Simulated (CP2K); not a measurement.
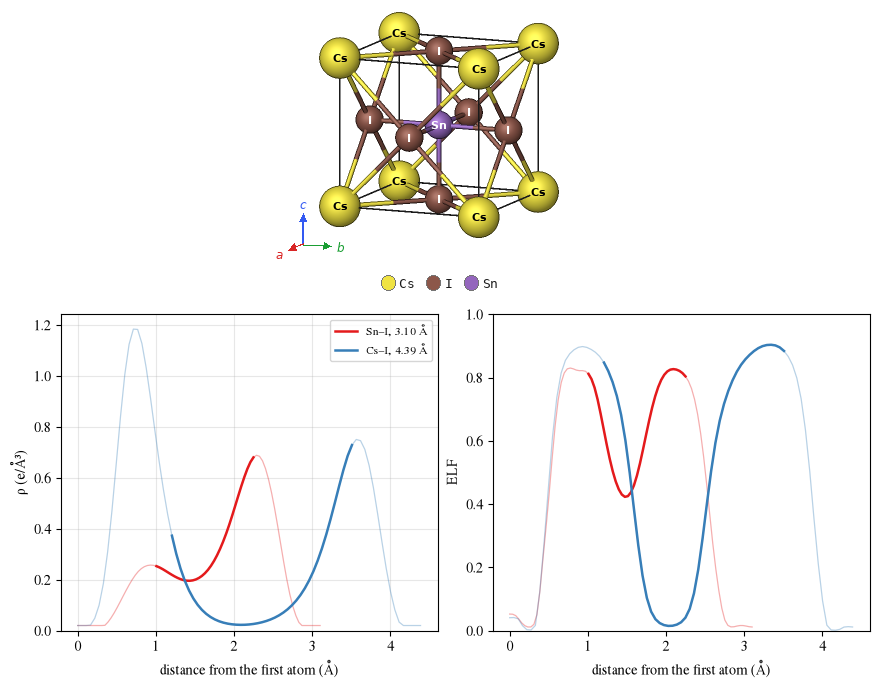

*CsSnI$_{3}$. Valence pseudo-density and ELF along straight lines between neighbouring atoms. Thin, pale parts lie inside the atomic spheres. The structure is drawn too.*

Space group Pm-3m.

All numbers below come from CP2K, Kohn-Sham DFT of a periodic cell, PBE with D4, GTH-PBE with UZH-DZVP basis.

The density is the valence pseudo-density of a pseudopotential calculation; it isn't the true density close to the nuclei.

```yaml
crystal:
  lattice:
    - [6.20570, 0.00000, 0.00000]
    - [0.00000, 6.20570, 0.00000]
    - [0.00000, 0.00000, 6.20570]
  atoms:
    - { symbol: Cs, position: [0.00000, 0.00000, 0.00000] }
    - { symbol: I, position: [0.50000, 0.50000, 0.00000] }
    - { symbol: I, position: [0.50000, 0.00000, 0.50000] }
    - { symbol: I, position: [0.00000, 0.50000, 0.50000] }
    - { symbol: Sn, position: [0.50000, 0.50000, 0.50000] }
```

**What can be read from the curves?**

Sn–I (3.10 Å): ρ is about 0.21 e/Å³ halfway; the ELF is about 0.45 at the midpoint.
Cs–I (4.39 Å): ρ at the midpoint is about 0.02 e/Å³; the ELF is about 0 at the midpoint: an ionic contact with no shared pair.

The PBE+D4 single point behind this (5 atoms in its input) took 8.9 s of wall time on 4 MPI ranks of AMD EPYC 7R43 (Zen 3). Command: `OMP_NUM_THREADS=1 mpirun -n 4 cp2k.psmp -i cssni3_scf.inp -o cssni3_scf.out`. The host was shared with other jobs.
